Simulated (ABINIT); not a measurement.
# CsSnI$_{3}$: dielectric calculation (part 1 of 3)

The run: dielectric calculation of CsSnI$_{3}$ (Pm-3m, 5 atoms in the cell). Method and program: Kohn-Sham DFT of a periodic cell, PBEsol, PseudoDojo NC SR PBEsol v0.4.1 standard, no spin polarisation (ABINIT 10.8.3).

The structure derives from an entry of the Crystallography Open Database.

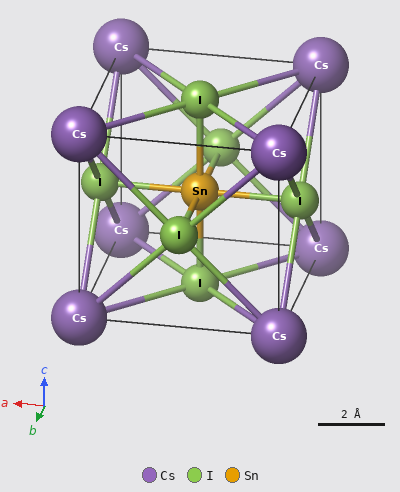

Fig. 1: The input geometry (ball-and-stick view of the cell of the calculation, seen at an oblique angle).

Input file
```
ndtset 3

pp_dirpath "./"
pseudos "Cs.upf, I.upf, Sn.upf"

acell 6.2057 6.2057 6.2057 Angstrom
rprim
     1.0000000000     0.0000000000     0.0000000000
     0.0000000000     1.0000000000     0.0000000000
     0.0000000000     0.0000000000     1.0000000000
ntypat 3
znucl 55 53 50
natom 5
typat 1 2 2 2 3
xred
            0.0            0.0            0.0
            1/2            1/2            0.0
            1/2            0.0            1/2
            0.0            1/2            1/2
            1/2            1/2            1/2

ecut 870.764360 eV

ngkpt 4 4 4
nshiftk 1
shiftk 0.5 0.5 0.5

ixc -116133

nband 22
occopt 1

nstep 80
diemac 6.0

prteig 0
prtebands 0
prtwf 0
prtden 0
prtpot 0

kptopt1 1
tolvrs1 1.0e-15
prtwf1 1

iscf2 -3
rfelfd2 2
rfdir2 1 1 1
getwfk2 1
kptopt2 2
nqpt2 1
qpt2 0.0 0.0 0.0
tolwfr2 1.0e-18
prtwf2 1

rfelfd3 3
rfdir3 1 1 1
getwfk3 1
getddk3 2
kptopt3 2
nqpt3 1
qpt3 0.0 0.0 0.0
tolvrs3 1.0e-8
```

File mrgddb.in
```
merged_DDB
CsSnI3
2
runo_DS1_DDB
runo_DS3_DDB
```

File anaddb.abi
```
ddb_filepath "merged_DDB"
output_file "anaddb.abo"
outdata_prefix "ana"
asr 2
chneut 1
dipdip 1
dieflag 2
enunit 0
```

Run on 4 threads of Arm Neoverse V2, 128 GiB of memory available, shared host.

Command:
```bash
mpirun --bind-to none -np 4 abinit run.abi > log 2>&1
mrgddb < mrgddb.in > mrgddb.log 2>&1
anaddb anaddb.abi > anaddb.log 2>&1
```

What the program printed
```
.Version 10.8.3 of ABINIT
 DATASET    1 : space group Pm -3 m (#221); Bravais cP (primitive cubic)
================================================================================
 Values of the parameters that define the memory need for DATASET  1.
     intxc =       0    ionmov =       0      iscf =       7    lmnmax =       8
     lnmax =       8     mgfft =      60  mpssoang =       4    mqgrid =    3001
     natom =       5  nloc_mem =       1    nspden =       1   nspinor =       1
    nsppol =       1      nsym =      48    n1xccc =    2501    ntypat =       3
    occopt =       1   xclevel =       2
       mpw =       13979          nfft =      216000          nkpt =           4
================================================================================
================================================================================

 DATASET    2 : space group Pm -3 m (#221); Bravais cP (primitive cubic)
================================================================================
 Values of the parameters that define the memory need for DATASET  2 (RF).
     intxc =       0      iscf =      -3    lmnmax =       8     lnmax =       8
     mgfft =      60  mpssoang =       4    mqgrid =    3001     natom =       5
  nloc_mem =       1    nspden =       1   nspinor =       1    nsppol =       1
      nsym =      48    n1xccc =    2501    ntypat =       3    occopt =       1
   xclevel =       2
      nfft =      216000          nkpt =          32
================================================================================
================================================================================

 DATASET    3 : space group Pm -3 m (#221); Bravais cP (primitive cubic)
================================================================================
 Values of the parameters that define the memory need for DATASET  3 (RF).
     intxc =       0      iscf =       7    lmnmax =       8     lnmax =       8
     mgfft =      60  mpssoang =       4    mqgrid =    3001     natom =       5
  nloc_mem =       1    nspden =       1   nspinor =       1    nsppol =       1
      nsym =      48    n1xccc =    2501    ntypat =       3    occopt =       1
   xclevel =       2
      nfft =      216000          nkpt =          32
================================================================================
================================================================================

--------------------------------------------------------------------------------
------------- Echo of variables that govern the present computation ------------
--------------------------------------------------------------------------------
 -outvars: echo values of preprocessed input variables --------
            acell      1.1727073420E+01  1.1727073420E+01  1.1727073420E+01 Bohr
              amu      1.32905430E+02  1.26904470E+02  1.18710000E+02
           diemac      6.00000000E+00
             ecut      3.20000000E+01 Hartree
           getddk1          0
           getddk2          0
           getddk3          2
           getwfk1          0
           getwfk2          1
           getwfk3          1
             iscf1          7
             iscf2         -3
             iscf3          7
              ixc     -116133
           jdtset        1    2    3
           kptopt1          1
           kptopt2          2
           kptopt3          2
         kptrlatt        4    0    0      0    4    0      0    0    4
          kptrlen      4.69082937E+01
            natom           5
            nband1         22
            nband2         22
            nband3         22
           ndtset           3
            ngfft          60      60      60
             nkpt1          4
             nkpt2         32
             nkpt3         32
             nqpt1          0
             nqpt2          1
             nqpt3          1
            nstep          80
             nsym          48
           ntypat           3
        optdriver1          0
        optdriver2          1
        optdriver3          1
           prtden           0
        prtebands           0
           prteig           0
            prtwf1          1
            prtwf2          1
            prtwf3          0
           rfelfd1          0
           rfelfd2          2
           rfelfd3          3
           shiftk      5.00000000E-01  5.00000000E-01  5.00000000E-01
          spgroup         221
           tolvrs1     1.00000000E-15
           tolvrs2     0.00000000E+00
           tolvrs3     1.00000000E-08
           tolwfr1     0.00000000E+00
           tolwfr2     1.00000000E-18
           tolwfr3     0.00000000E+00
            typat      1  2  2  2  3
           xangst      0.0000000000E+00  0.0000000000E+00  0.0000000000E+00
                       3.1028500000E+00  3.1028500000E+00  0.0000000000E+00
                       3.1028500000E+00  0.0000000000E+00  3.1028500000E+00
                       0.0000000000E+00  3.1028500000E+00  3.1028500000E+00
                       3.1028500000E+00  3.1028500000E+00  3.1028500000E+00
            xcart      0.0000000000E+00  0.0000000000E+00  0.0000000000E+00
                       5.8635367098E+00  5.8635367098E+00  0.0000000000E+00
                       5.8635367098E+00  0.0000000000E+00  5.8635367098E+00
                       0.0000000000E+00  5.8635367098E+00  5.8635367098E+00
                       5.8635367098E+00  5.8635367098E+00  5.8635367098E+00
             xred      0.0000000000E+00  0.0000000000E+00  0.0000000000E+00
                       5.0000000000E-01  5.0000000000E-01  0.0000000000E+00
                       5.0000000000E-01  0.0000000000E+00  5.0000000000E-01
                       0.0000000000E+00  5.0000000000E-01  5.0000000000E-01
                       5.0000000000E-01  5.0000000000E-01  5.0000000000E-01
            znucl       55.00000   53.00000   50.00000

================================================================================

 chkinp: Checking input parameters for consistency, jdtset=   1.

 chkinp: Checking input parameters for consistency, jdtset=   2.

 chkinp: Checking input parameters for consistency, jdtset=   3.

================================================================================
== DATASET  1 ==================================================================

--- !DatasetInfo
iteration_state: {dtset: 1, }
dimensions: {natom: 5, nkpt: 4, mband: 22, nsppol: 1, nspinor: 1, nspden: 1, mpw: 13979, }
cutoff_energies: {ecut:  32.0, pawecutdg:  -1.0, }
electrons: {nelect:   4.40000000E+01, charge:   0.00000000E+00, occopt:   1.00000000E+00, tsmear:   1.00000000E-02, }
meta: {optdriver: 0, ionmov: 0, optcell: 0, iscf: 7, paral_kgb: 0, }
...

 Real(R)+Recip(G) space primitive vectors, cartesian coordinates (Bohr,Bohr^-1):
 R(1)= 11.7270734  0.0000000  0.0000000  G(1)=  0.0852728  0.0000000  0.0000000
 R(2)=  0.0000000 11.7270734  0.0000000  G(2)=  0.0000000  0.0852728  0.0000000
 R(3)=  0.0000000  0.0000000 11.7270734  G(3)=  0.0000000  0.0000000  0.0852728
 Unit cell volume ucvol=  1.6127570E+03 bohr^3
 Angles (23,13,12)=  9.00000000E+01  9.00000000E+01  9.00000000E+01 degrees

 getcut: wavevector=  0.0000  0.0000  0.0000  ngfft=  60  60  60
         ecut(hartree)=     32.000   => boxcut(ratio)=   2.00919

--- Pseudopotential description ------------------------------------------------
- pspini: atom type   1  psp file is ./Cs.upf
  55.00000   9.00000  180301                  znucl, zion, pspdat
12 -116133 3 -1 2384                          pspcod,pspxc,lmax,lloc,mmax
     nproj     2     2     2     2

- pspini: atom type   2  psp file is ./I.upf
  53.00000   7.00000  180301                  znucl, zion, pspdat
12 -116133 2 -1 1182                          pspcod,pspxc,lmax,lloc,mmax
     nproj     2     2     2     0

- pspini: atom type   3  psp file is ./Sn.upf
  50.00000  14.00000  180301                  znucl, zion, pspdat
12 -116133 2 -1 1628                          pspcod,pspxc,lmax,lloc,mmax
     nproj     2     2     2     0

   4.79589600E+03                                ecore*ucvol(ha*bohr**3)
--------------------------------------------------------------------------------

================================================================================

--- !BeginCycle
iteration_state: {dtset: 1, }
solver: {iscf: 7, nstep: 80, nline: 4, wfoptalg: 0, }
tolerances: {tolvrs: 1.00E-15, }
...

     iter   Etot(hartree)      deltaE(h)  residm     vres2
 ETOT  1  -137.70041835063    -1.377E+02 5.637E-01 2.137E+03
 ETOT  2  -140.85248368922    -3.152E+00 5.269E-03 1.414E+03
 ETOT  3  -140.99595861119    -1.435E-01 4.510E-04 4.239E+02
 ETOT  4  -141.01339436571    -1.744E-02 3.533E-05 1.868E+02
 ETOT  5  -141.02460690423    -1.121E-02 5.636E-05 3.697E+01
 ETOT  6  -141.02661256831    -2.006E-03 2.818E-05 6.821E+00
 ETOT  7  -141.02697594956    -3.634E-04 5.981E-07 1.408E+00
 ETOT  8  -141.02706834878    -9.240E-05 2.203E-07 9.699E-02
 ETOT  9  -141.02707471012    -6.361E-06 2.805E-08 1.403E-03
 ETOT 10  -141.02707487298    -1.629E-07 3.071E-09 2.324E-05
 ETOT 11  -141.02707487941    -6.434E-09 1.528E-10 1.749E-06
 ETOT 12  -141.02707488003    -6.151E-10 2.663E-11 3.324E-07
 ETOT 13  -141.02707488013    -1.053E-10 1.952E-12 1.570E-08
 ETOT 14  -141.02707488014    -8.669E-12 2.800E-13 8.302E-10
 ETOT 15  -141.02707488014     8.527E-13 3.378E-14 2.402E-10
 ETOT 16  -141.02707488013     5.599E-12 4.177E-15 7.566E-12
 ETOT 17  -141.02707488015    -1.432E-11 6.213E-16 4.966E-12
 ETOT 18  -141.02707488015    -1.364E-12 8.587E-17 1.751E-13
 ETOT 19  -141.02707488013     2.009E-11 1.314E-17 9.687E-14
 ETOT 20  -141.02707488014    -1.563E-11 1.756E-18 2.078E-15
 ETOT 21  -141.02707488014     3.126E-12 2.749E-19 4.012E-16

 At SCF step   21       vres2   =  4.01E-16 < tolvrs=  1.00E-15 =>converged.

 Cartesian components of stress tensor (hartree/bohr^3)
  sigma(1 1)=  3.14944360E-05  sigma(3 2)=  0.00000000E+00
  sigma(2 2)=  3.14944360E-05  sigma(3 1)=  0.00000000E+00
  sigma(3 3)=  3.14944360E-05  sigma(2 1)=  0.00000000E+00

--- !ResultsGS
iteration_state: {dtset: 1, }
comment   : Summary of ground state results
lattice_vectors:
- [ 11.7270734,   0.0000000,   0.0000000, ]
- [  0.0000000,  11.7270734,   0.0000000, ]
- [  0.0000000,   0.0000000,  11.7270734, ]
lattice_lengths: [  11.72707,   11.72707,   11.72707, ]
lattice_angles: [ 90.000,  90.000,  90.000, ] # degrees, (23, 13, 12)
lattice_volume:   1.6127570E+03
convergence: {deltae:  3.126E-12, res2:  4.012E-16, residm:  2.749E-19, diffor: null, }
etotal    :  -1.41027075E+02
entropy   :   0.00000000E+00
fermie    :   4.29172799E-02
cartesian_stress_tensor: # hartree/bohr^3
- [  3.14944360E-05,   0.00000000E+00,   0.00000000E+00, ]
- [  0.00000000E+00,   3.14944360E-05,   0.00000000E+00, ]
- [  0.00000000E+00,   0.00000000E+00,   3.14944360E-05, ]
pressure_GPa:  -9.2660E-01
xred      :
- [  0.0000E+00,   0.0000E+00,   0.0000E+00, Cs]
- [  5.0000E-01,   5.0000E-01,   0.0000E+00,  I]
- [  5.0000E-01,   0.0000E+00,   5.0000E-01,  I]
- [  0.0000E+00,   5.0000E-01,   5.0000E-01,  I]
- [  5.0000E-01,   5.0000E-01,   5.0000E-01, Sn]
cartesian_forces: # hartree/bohr
- [ -0.00000000E+00,  -0.00000000E+00,  -0.00000000E+00, ]
- [ -0.00000000E+00,  -0.00000000E+00,  -0.00000000E+00, ]
- [ -0.00000000E+00,  -0.00000000E+00,  -0.00000000E+00, ]
- [ -0.00000000E+00,  -0.00000000E+00,  -0.00000000E+00, ]
- [ -0.00000000E+00,  -0.00000000E+00,  -0.00000000E+00, ]
force_length_stats: {min:   0.00000000E+00, max:   0.00000000E+00, mean:   0.00000000E+00, }
...

 Integrated electronic density in atomic spheres:
 ------------------------------------------------
 Atom  Sphere_radius  Integrated_density
    1        2.00000          4.45028208
    2        2.00000          2.85028734
    3        2.00000          2.85028734
    4        2.00000          2.85028734
    5        2.00000         10.51158250
================================================================================

 ----iterations are completed or convergence reached----

 Mean square residual over all n,k,spin=   35.979E-21; max=  27.493E-20
 reduced coordinates (array xred) for    5 atoms
       0.000000000000      0.000000000000      0.000000000000
       0.500000000000      0.500000000000      0.000000000000
       0.500000000000      0.000000000000      0.500000000000
       0.000000000000      0.500000000000      0.500000000000
       0.500000000000      0.500000000000      0.500000000000
 rms dE/dt=  0.0000E+00; max dE/dt=  0.0000E+00; dE/dt below (all hartree)
    1       0.000000000000      0.000000000000      0.000000000000
    2       0.000000000000      0.000000000000      0.000000000000
    3       0.000000000000      0.000000000000      0.000000000000
    4       0.000000000000      0.000000000000      0.000000000000
    5       0.000000000000      0.000000000000      0.000000000000

 cartesian coordinates (angstrom) at end:
    1      0.00000000000000     0.00000000000000     0.00000000000000
    2      3.10285000000000     3.10285000000000     0.00000000000000
    3      3.10285000000000     0.00000000000000     3.10285000000000
    4      0.00000000000000     3.10285000000000     3.10285000000000
    5      3.10285000000000     3.10285000000000     3.10285000000000

 cartesian forces (hartree/bohr) at end:
    1     -0.00000000000000    -0.00000000000000    -0.00000000000000
    2     -0.00000000000000    -0.00000000000000    -0.00000000000000
    3     -0.00000000000000    -0.00000000000000    -0.00000000000000
    4     -0.00000000000000    -0.00000000000000    -0.00000000000000
    5     -0.00000000000000    -0.00000000000000    -0.00000000000000
 frms,max,avg= 0.0000000E+00 0.0000000E+00   0.000E+00  0.000E+00  0.000E+00 h/b

 cartesian forces (eV/Angstrom) at end:
    1     -0.00000000000000    -0.00000000000000    -0.00000000000000
    2     -0.00000000000000    -0.00000000000000    -0.00000000000000
    3     -0.00000000000000    -0.00000000000000    -0.00000000000000
    4     -0.00000000000000    -0.00000000000000    -0.00000000000000
    5     -0.00000000000000    -0.00000000000000    -0.00000000000000
 frms,max,avg= 0.0000000E+00 0.0000000E+00   0.000E+00  0.000E+00  0.000E+00 e/A
 length scales= 11.727073419546 11.727073419546 11.727073419546 bohr
              =  6.205700000000  6.205700000000  6.205700000000 angstroms
 Fermi (or HOMO) energy (hartree) =   0.04292   Average Vxc (hartree)=  -0.28491
 Eigenvalues (hartree) for nkpt=   4  k points:
 kpt#   1, nband= 22, wtk=  0.12500, kpt=  0.1250  0.1250  0.1250 (reduced coord)
  -0.73205   -0.72177   -0.72177   -0.72102   -0.72102   -0.72102   -0.40097   -0.37799
  -0.37799   -0.24553   -0.24553   -0.24522   -0.16421   -0.07977   -0.07977   -0.06547
  -0.00563   -0.00563    0.00055    0.00358    0.00698    0.00698
 prteigrs : prtvol=0 or 1, do not print more k-points.

--- !EnergyTerms
iteration_state     : {dtset: 1, }
comment             : Components of total free energy in Hartree
kinetic             :  6.14840841766846E+01
hartree             :  3.80736228834960E+01
xc                  : -4.04804699890860E+01
Ewald energy        : -7.90037119218886E+01
psp_core            :  2.97372514109108E+00
local_psp           : -1.11090845513058E+02
non_local_psp       : -1.29834796573807E+01
total_energy        : -1.41027074880141E+02
total_energy_eV     : -3.83754220570441E+03
band_energy         : -1.31391108190277E+01
...

 Cartesian components of stress tensor (hartree/bohr^3)
  sigma(1 1)=  3.14944360E-05  sigma(3 2)=  0.00000000E+00
  sigma(2 2)=  3.14944360E-05  sigma(3 1)=  0.00000000E+00
  sigma(3 3)=  3.14944360E-05  sigma(2 1)=  0.00000000E+00

-Cartesian components of stress tensor (GPa)         [Pressure= -9.2660E-01 GPa]
- sigma(1 1)=  9.26598297E-01  sigma(3 2)=  0.00000000E+00
- sigma(2 2)=  9.26598297E-01  sigma(3 1)=  0.00000000E+00
- sigma(3 3)=  9.26598297E-01  sigma(2 1)=  0.00000000E+00

================================================================================
== DATASET  2 ==================================================================

--- !DatasetInfo
iteration_state: {dtset: 2, }
dimensions: {natom: 5, nkpt: 32, mband: 22, nsppol: 1, nspinor: 1, nspden: 1, mpw: 13979, }
cutoff_energies: {ecut:  32.0, pawecutdg:  -1.0, }
electrons: {nelect:   4.40000000E+01, charge:   0.00000000E+00, occopt:   1.00000000E+00, tsmear:   1.00000000E-02, }
meta: {optdriver: 1, rfelfd: 2, }
...

 mkfilename : getwfk/=0, take file _WFK from output of DATASET   1.
```

The ABINIT run behind this (5 atoms in its input) took 11 min of wall time on 4 MPI ranks of Arm Neoverse V2. The machine was shared, so the time is rough.
